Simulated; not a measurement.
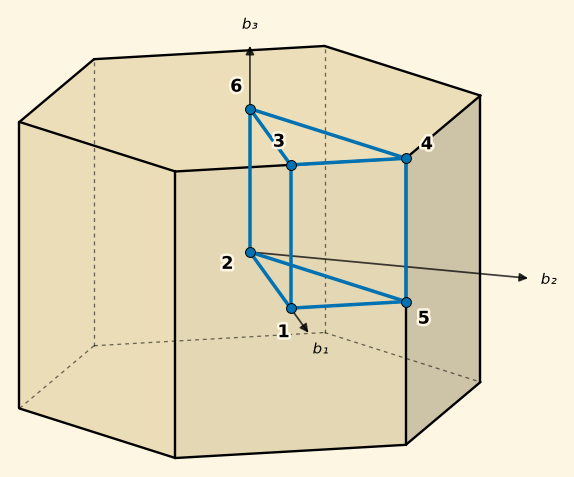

Crystal: AcS2, coordinates from a relaxation at fixed volume with DFT PBE, scalar-relativistic, plane waves, PAW; the starting structure was generated, so it need not be a known form of this composition. The first Brillouin zone of a primitive hexagonal lattice (hP; extended symbol hP2) is drawn with its special points numbered. All values are computed from the atomic coordinates in the standard setting (tolerance 0.002 Å).

a = 4.630 Å, b = 4.630 Å, c = 5.471 Å, α = 90.00°, β = 90.00°, γ = 120.00°.

Labels and path follow the convention of Hinuma et al. (2017), as computed by seekpath; the arrows show the directions of the reciprocal primitive vectors b₁, b₂, b₃, in which coordinates are given.

Q: Give the label and coordinates of each numbered point.

A:
| no. | label | coordinates |
| --- | --- | --- |
| 1 | M | (1/2, 0, 0) |
| 2 | Γ | (0, 0, 0) |
| 3 | L | (1/2, 0, 1/2) |
| 4 | H | (1/3, 1/3, 1/2) |
| 5 | K | (1/3, 1/3, 0) |
| 6 | A | (0, 0, 1/2) |

The PBE fixed-volume relaxation behind this (3 atoms in its input) took 65 s on 2 threads (processor not recorded). The program was a development build.
